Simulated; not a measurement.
# A test for a periodic distortion in a T-VSe2 monolayer in a cell of 2 units, part 2 of 3

Does a charge-density wave form in a T-VSe2 monolayer in a cell of 2 units, and how would photoemission show it?

DFT, LDA, plane-wave PAW, default files, scalar-relativistic.

So far, work function, upper face (eV): step 2 (the plain sheet) 5.31.

## 3. Relaxation

System of this step: VSe2. The cell holds 6 atoms: 4 Se and 2 V. Cell: a = 5.811 Å, b = 3.355 Å, c = 18.067 Å, α = 90.0°, β = 90.0°, γ = 90.0°. It derives from VSe2. How the cell was made: rattled sheet; phase: T; cells: 2; start displacement (Å): 0.12. Regions: L1, 2 atoms (2 Se); L2, 2 atoms (2 V); L3, 2 atoms (2 Se). Vacuum lies along c.

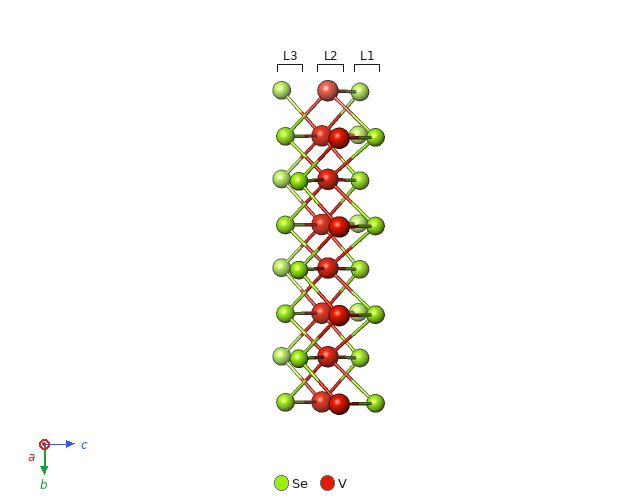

The cell of this step (selenium green, vanadium red). 1×3×1 cells are drawn. Some periodic images of atoms are drawn too.

Random displacements break the small cell's symmetry, so a distortion can grow if it lowers the energy.

input.yaml reads:

```yaml
crystal:
  lattice:
    - [5.0325, 2.90551523, 0.0]
    - [-1.6775, 2.90551523, 0.0]
    - [0.0, 0.0, 18.067]
  atoms:
    - { symbol: Se, position: [0.67133305, 0.01975626, 0.59011734] }
    - { symbol: Se, position: [0.18835283, 0.52111327, 0.57498586] }
    - { symbol: V, position: [0.01583763, 0.0202311, 0.50112343], spin: 2.0 }
    - { symbol: V, position: [0.50682747, 0.4974787, 0.49583937], spin: 2.0 }
    - { symbol: Se, position: [0.85438248, 0.51008718, 0.42209083] }
    - { symbol: Se, position: [0.32678739, 1.01569093, 0.41287354] }
magnetization:
  spin_polarized: true
kpoints:
  mp_grid: { grid: [8, 12, 1] }
scf:
  occupations: { method: fermi_dirac, width: 0.02 }
  n_extra_bands: 8
hamiltonian:
  xc: lda
  pseudopotentials: { kind: paw }
output:
  forces: true
  write_potential: true
  volumetric_format: []
relax:
  f_tol: 0.015
  max_steps: 90
```

Run with:

```console
> dft run input.yaml --threads 4 --pin off --max-ram 12288MiB --backend cpu --events-out ev --progress --plain --runs-dir out
```

Numbers of over 12 decimals in the logs are rounded to 6 here.

Log:

```text
Warning: the band count 53 (scf.n_extra_bands) hosts the net moment |M| = 4.0000 μB (N_el = 90) but caps the reachable moment at 2·n_bands − N_el = 16.0000 μB, below the 57 bands that the automatic rule leaves for it — a moment growing past the seed, or the majority channel's smearing tail, pins there with fewer empty majority states than that count leaves; raise or omit scf.n_extra_bands unless the cap is intended
[...]
Crystal: 6 atoms, lattice volume = 352.234 Å³
Basis set: ecut = 420 eV, 6929 PW (Γ)
Bands: 53, of which v1, the nominal top of the filled ones, is band 45 counted from 1 (44 counted from 0)
Symmetry: 1 space group operations
[...]
k-points: 50 of 96 (time reversal used)
[...]
Starting moments: Σ|m| = 4 μB on 2 of 6 sites
[...]
SCF iter   1: F=—  HF=-27257.747445 eV  |F-HF|=—  |Δ(HF+E_count)|=         —  Δρ=2.47e-2 (↑2.47e-2 ↓1.36e-2)  dr2=3.29e0  dr2_m=6.74e-1  M=2.074 μB ∫|m|=3.265 μB  β_m=0.30  ethr=3.10e-3  ⟨swp⟩=9.3  Hψ=22170  notcnv=0
[...]
spin=Collinear: Resta preconditioning applied to the charge; magnetization (m = ρ↑ − ρ↓) channel mixes plain (no charge-response kernel on spin).
SCF iter   2: F=—  HF=-27256.500782 eV  |F-HF|=—  |Δ(HF+E_count)|=    1.25e0  Δρ=1.16e-2 (↑1.10e-2 ↓1.16e-2)  dr2=1.24e0  dr2_m=2.79e-1  M=2.114 μB ∫|m|=3.252 μB  β_m=0.42  ethr=3.10e-3  ⟨swp⟩=2.0  Hψ=7896  notcnv=0  defer=154
[...]
SCF iter  18: F=-27257.456718 eV  HF=-27257.456718 eV  |F-HF|=1.23e-8  |Δ(HF+E_count)|=  2.36e-10  Δρ=7.29e-7 (↑7.29e-7 ↓6.67e-7)  dr2=1.30e-8  dr2_m=1.35e-11  M=-0.000 μB ∫|m|=0.000 μB  ethr=5.63e-12  ⟨swp⟩=6.0  Hψ=32839  notcnv=0
WARN: the starting moments were not kept: the SCF closed with an absolute magnetisation of 8.3e-5 μB, where they sum to 4 μB in size (2 sites). That is at most 0.1 of that sum. Measured as dr2_m measures the in/out step, that magnetisation stands 1.8e-9 eV from none, at or under the dr2_threshold of 5.6e-6 eV: it is no larger than a step whose dr2_m would equal this threshold. The system may hold no moment; this SCF  [...]
SCF 1 converged in 18 iterations: F = -27257.456718 eV  dr2 = 1.30e-8
[...]
relax step   1: F+E_penalty+E_count = -27257.45671751 eV  Δ(F+E_penalty+E_count) = +0.000e0 eV  max|allowed force component| = 1.827e0 eV/Å  Δτ_max = 0.0000 Å  (18 SCF iters, dr2 threshold 5.63e-6 eV, accepted)
[...]
Starting moments: Σ|m| = 4 μB on 2 of 6 sites; this step starts from the density that it was given
[...]
iter 1 solved again at ethr=1.05e-4 eV; its pass at ethr=3.10e-3 eV (dr2=9.49e-2 eV) is discarded
[...]
SCF iter   8: F=-27257.816907 eV  HF=-27257.816916 eV  |F-HF|=9.61e-6  |Δ(HF+E_count)|=   3.07e-6  Δρ=2.33e-5 (↑1.86e-5 ↓2.33e-5)  dr2=1.01e-5  dr2_m=8.61e-8  M=-0.819 μB ∫|m|=1.035 μB  ethr=3.64e-9  ⟨swp⟩=8.4  Hψ=40466  notcnv=0
SCF 2 converged in 8 iterations: F = -27257.816907 eV  dr2 = 1.01e-5
relax step   2: F+E_penalty+E_count = -27257.81690686 eV  Δ(F+E_penalty+E_count) = -3.602e-1 eV  max|allowed force component| = 4.097e-1 eV/Å  Δτ_max = 0.1780 Å  (8 SCF iters, dr2 threshold 1.00e-4 eV, accepted)
SCF iter   1: F=—  HF=-27257.813626 eV  |F-HF|=—  |Δ(HF+E_count)|=         —  Δρ=5.79e-3 (↑5.79e-3 ↓5.25e-3)  dr2=1.62e-2  dr2_m=9.45e-2  M=-0.796 μB ∫|m|=1.025 μB  β_m=0.30  ethr=1.26e-4  ⟨swp⟩=4.6  Hψ=13723  notcnv=0  defer=275
[...]
SCF iter   7: F=-27257.853429 eV  HF=-27257.853432 eV  |F-HF|=3.68e-6  |Δ(HF+E_count)|=   7.00e-7  Δρ=1.40e-5 (↑1.02e-5 ↓1.40e-5)  dr2=3.97e-6  dr2_m=3.13e-8  M=-0.775 μB ∫|m|=0.993 μB  ethr=2.68e-9  ⟨swp⟩=7.7  Hψ=38995  notcnv=0
SCF 3 converged in 7 iterations: F = -27257.853429 eV  dr2 = 3.97e-6
[...]
relax step   3: F+E_penalty+E_count = -27257.85342869 eV  Δ(F+E_penalty+E_count) = -3.652e-2 eV  max|allowed force component| = 5.729e-2 eV/Å  Δτ_max = 0.0622 Å  (7 SCF iters, dr2 threshold 1.05e-5 eV, accepted)
SCF iter   1: F=—  HF=-27257.854248 eV  |F-HF|=—  |Δ(HF+E_count)|=         —  Δρ=5.63e-4 (↑5.63e-4 ↓4.74e-4)  dr2=2.87e-4  dr2_m=7.82e-4  M=-0.769 μB ∫|m|=0.986 μB  β_m=0.65  ethr=5.12e-6  ⟨swp⟩=2.3  Hψ=9345  notcnv=0  defer=286
[...]
SCF iter   7: F=-27257.854426 eV  HF=-27257.854426 eV  |F-HF|=1.23e-8  |Δ(HF+E_count)|=   1.01e-8  Δρ=8.75e-7 (↑6.49e-7 ↓8.75e-7)  dr2=1.43e-8  dr2_m=2.21e-10  M=-0.766 μB ∫|m|=0.981 μB  ethr=4.68e-11  ⟨swp⟩=6.8  Hψ=32303  notcnv=0
SCF 4 converged in 7 iterations: F = -27257.854426 eV  dr2 = 1.43e-8
relax step   4: F+E_penalty+E_count = -27257.85442639 eV  Δ(F+E_penalty+E_count) = -9.977e-4 eV  max|allowed force component| = 2.119e-3 eV/Å  Δτ_max = 0.0114 Å  (7 SCF iters, accepted)
NSCF: frozen V_eff on 50 k-points
the band table was solved once a step of the walk had ended and its energy, with any forces and stress, was formed, with the checks that follow a solve (28877 applications of the Hamiltonian). They found nothing against the state; the energy, forces and stress were not computed again (output.eigenvalues in the input reference)
[...]
an SCF from antiferromagnetic starting moments (0.00, 0.00, 2.00, -2.00, 0.00, 0.00 Bohr magnetons, atom by atom) was not made, so that it is not known whether that order lies lower: the deck asks for what bars it, or types moments that do (magnetization.spin_polarized, in the input reference, names some of the keys), or the run goes by scf.lower_state_search: light, the default, which as a rule tries one only behind [...]
SCF converged after 7 iterations
Magnetization: -0.7656 μB (44.6172 up, 45.3828 down)
Absolute magnetization: 0.9773 μB (∫|ρ↑−ρ↓|, with the PAW one-centre terms)
[...]
Per-site moments (μB) at R_I (Å): [(0.016804, 1.015750), (0.016813, 1.015664), (-0.358767, 1.015664), (-0.358733, 1.015736), (0.016805, 1.015702), (0.016818, 1.015736)]
Free energy (F): -27257.854426 eV
[...]
Internal energy: -27257.849034 eV  (E = F + TS)
E sigma→0 (E₀):  -27257.851730 eV
Entropy (-TS):   -0.005392 eV (-0.899 meV/atom)
Fermi energy:    0.032774 eV
[...]
--- Forces (eV/Å), atoms counted from 1 ---
  atom   1  Se    -0.00107191    -0.00033220     0.00100925
  atom   2  Se    -0.00075414     0.00084294     0.00101287
  atom   3  V      0.00091507    -0.00107537    -0.00011799
  atom   4  V     -0.00149252    -0.00061041    -0.00023986
  atom   5  Se     0.00134628     0.00211885    -0.00180087
  atom   6  Se     0.00108527    -0.00094669    -0.00139863
  max |Σ_I F_I| component: 1.54e-3 eV/Å
--- Band table (eV; the first three rows and the last of 100) ---
  k-point 0 ↑: bands = [... 41 lower, -1.0237, -0.4854, 0.0563, 0.0564, 0.3530, 0.8328, 0.8334, 0.9240, ... 4 higher]
  k-point 1 ↑: bands = [... 41 lower, -1.5370, -0.3077, -0.2107, -0.0595, 0.2590, 0.9235, 0.9502, 1.0003, ... 4 higher]
  k-point 2 ↑: bands = [... 41 lower, -1.2725, -1.2275, -0.6938, 0.2212, 0.3645, 1.0328, 1.0674, 1.1562, ... 4 higher]
  k-point 49 ↓: bands = [... 41 lower, -2.1730, -1.0273, -1.0272, -0.7501, -0.7500, 0.5883, 0.5884, 1.0547, ... 4 higher]
--- Relaxed structure (4 steps of the walk, 4 accepted, 0 SCFs on fresh bases) ---
  F+E_penalty+E_count = -27257.85442639 eV   max|allowed force component| = 2.119e-3 eV/Å
  atoms:
    - { symbol: Se, position: [0.677236, 0.014055, 0.583675] }
    - { symbol: Se, position: [0.177209, 0.514005, 0.583666] }
    - { symbol: V, position: [0.010579, 0.014120, 0.499502] }
    - { symbol: V, position: [0.510623, 0.514042, 0.499509] }
    - { symbol: Se, position: [0.843916, 0.514005, 0.415336] }
    - { symbol: Se, position: [0.343957, 1.014131, 0.415342] }
```

Wall time 3.5 min (4 threads of Arm Neoverse V2, shared host); peak memory 1.6 GiB; 14 min of CPU time.

The steps of the relaxation:

```csv
step,energy less that of the first step (eV),largest force component (eV/Å)
1,0.0000,1.8275
2,-0.3602,0.4097
3,-0.3967,0.0573
4,-0.3977,0.0021
```

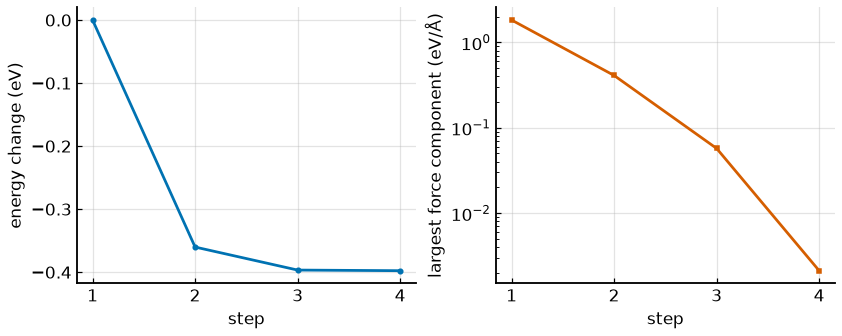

Energy and largest force along the relaxation.

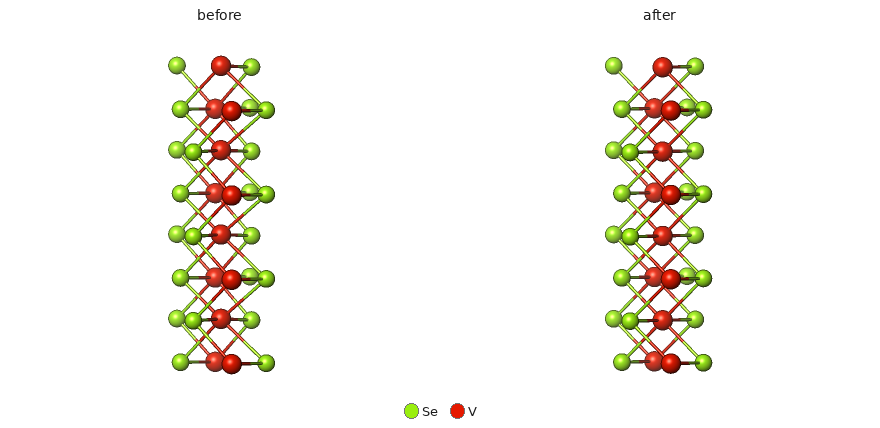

Before and after, at one scale.

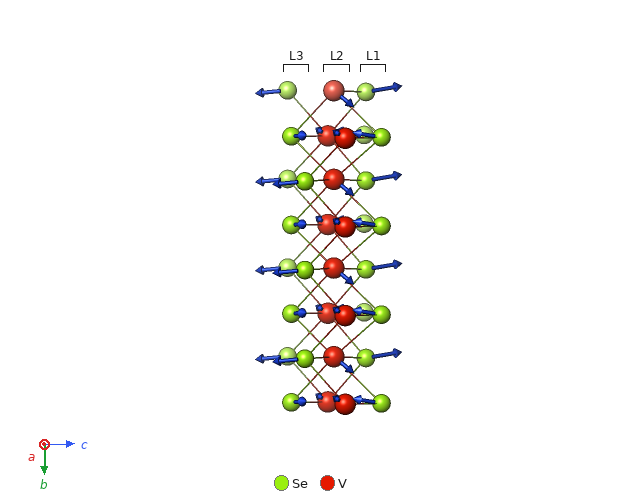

Displacements in the relaxation, exaggerated; the longest in the cell stands for 0.17 Å. 1×3×1 cells are drawn. Some periodic images of atoms are drawn too.

The atoms that moved most (Å):

```csv
atom,dx,dy,dz,length
Se2,-0.044,-0.053,0.157,0.171
Se5,-0.059,-0.019,-0.122,0.137
Se1,0.039,0.001,-0.116,0.123
Se6,0.089,0.045,0.045,0.109
V4,-0.009,0.059,0.066,0.089
V3,-0.016,-0.033,-0.029,0.047
```

The relaxed structure:

```xyz
6
Lattice="5.0325 2.9055 0.0000 -1.6775 2.9055 0.0000 0.0000 0.0000 18.0670" Properties=species:S:1:pos:R:3
Se    3.3846    2.0086   10.5453
Se    0.0296    2.0083   10.5451
V     0.0296    0.0718    9.0245
V     1.7074    2.9772    9.0246
Se    3.3848    3.9455    7.5039
Se    0.0298    3.9459    7.5040
```

This step gave:

```
free energy               : -27257.8544 eV
energy at zero smearing   : -27257.8517 eV
smearing term TS          : 0.005392 eV
Fermi energy              : 0.03277 eV
magnetization             : -0.7656 μB
absolute magnetization    : 0.9773 μB
site moments              : 0.01680, 0.01681, -0.3588, -0.3587, 0.01681, 0.01682 μB
symmetry operations       : 1
work function, upper face : 5.335 eV
work function, lower face : 5.335 eV
```

The relaxation ends 66 meV an atom lower, with a largest force component of 0.0021 eV/Å.

(Part 2 of 3 ends here.)

[Logs are printed without paths, hosts, clocks, repeated set-up lines and the standing remarks that a program may print on its own settings, such as how far it seeks lower states.]

[Hosts, paths, dates, database ids (printed as entryN), source tags and the programs' standing remarks are cut or masked in the printed files.]

[Maps of the electrostatic potential energy from the program leave out the sawtooth potential of an applied field or a dipole correction, so their vacuum need not be flat; work functions include it.]
